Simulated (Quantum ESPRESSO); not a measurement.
# Structure of TiPbO₃

TiPbO₃ in the tetragonal space group P4mm; a = 3.859 Å and c = 4.045 Å. Cell and atoms were relaxed with LDA in Quantum ESPRESSO.

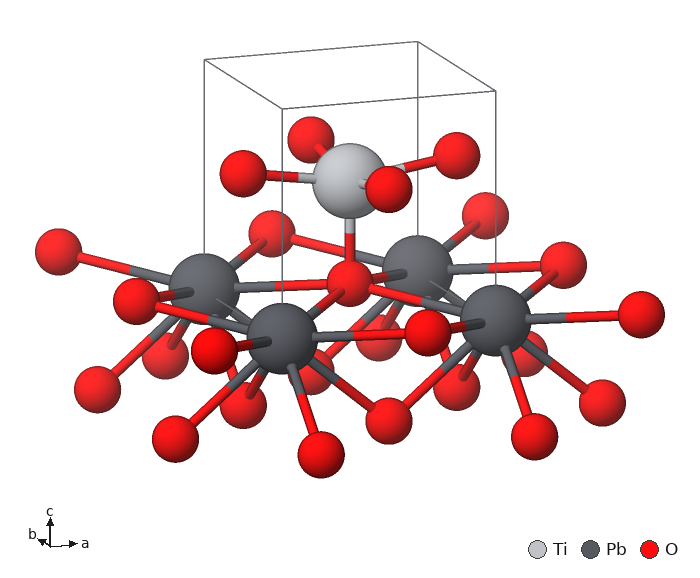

The frame is the conventional cell. Atoms beyond the cell are drawn where they complete the neighbours of those inside.

Around each Ti lie five O, at the corners of a distorted square pyramid, one at 1.78 Å and four at 1.95 Å. Around each Pb lie eight O, four at 2.50 Å and four at 2.75 Å. The TiO₅ square pyramids share corners with one another. Taken together, the bonds run through the whole crystal in three dimensions.

With 1 formula unit in a cell of 60.2 Å³ the density is 8.35 g/cm³. The relaxed cell's volume is 4.5 % smaller than the measured one.

Run time: 96 s on 4 MPI ranks of Arm Neoverse V2, shared host (Quantum ESPRESSO's pw.x, cell relaxation, LDA, TiPbO3, 5 atoms, k-mesh 7×7×7, cutoff 544.2 eV).

[This study's Quantum ESPRESSO runs used version 7.5.]
